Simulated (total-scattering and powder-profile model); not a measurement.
# NaCH₅O₄: the same powder, randomly packed and textured

NaCH₅O₄, orthorhombic, space group Cmce (No. 64); a = 7.162 Å, b = 14.641 Å and c = 8.822 Å (computed by DFT). The lines were simulated for Cu Kα₁ and Kα₂ radiation, once for crystallites that point in all directions alike and once for a sample with a preferred orientation. Lines that stand closer than their width are drawn as one, and each pattern is scaled to its own strongest.

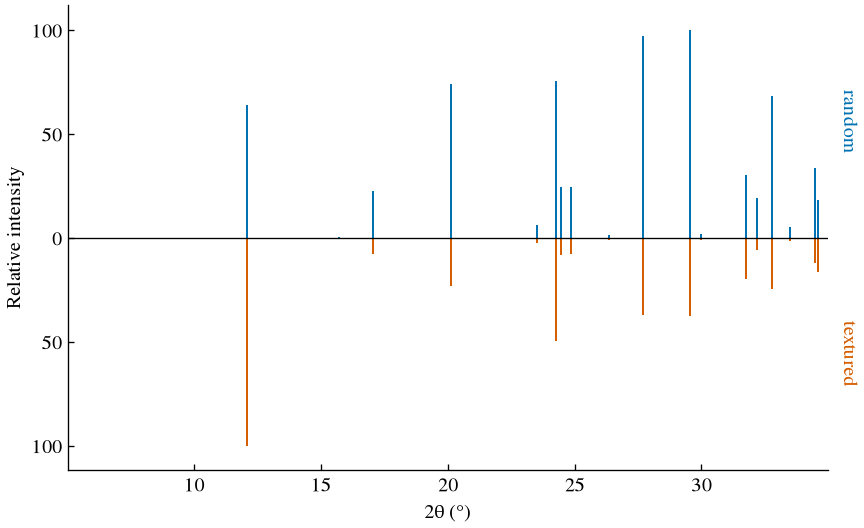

The clearest sign is the peak at 29.5°, (221): 100 % of the strongest in the random powder, 38 % in the textured one. The texture follows the March–Dollase function with parameter 0.7, under 1: crystallites lie mostly with (010) planes parallel to the sample's surface, as plates do, and reflections of planes near to them gain. The structure is taken as given: this run doesn't tell whether it is the form that the compound takes at room conditions.
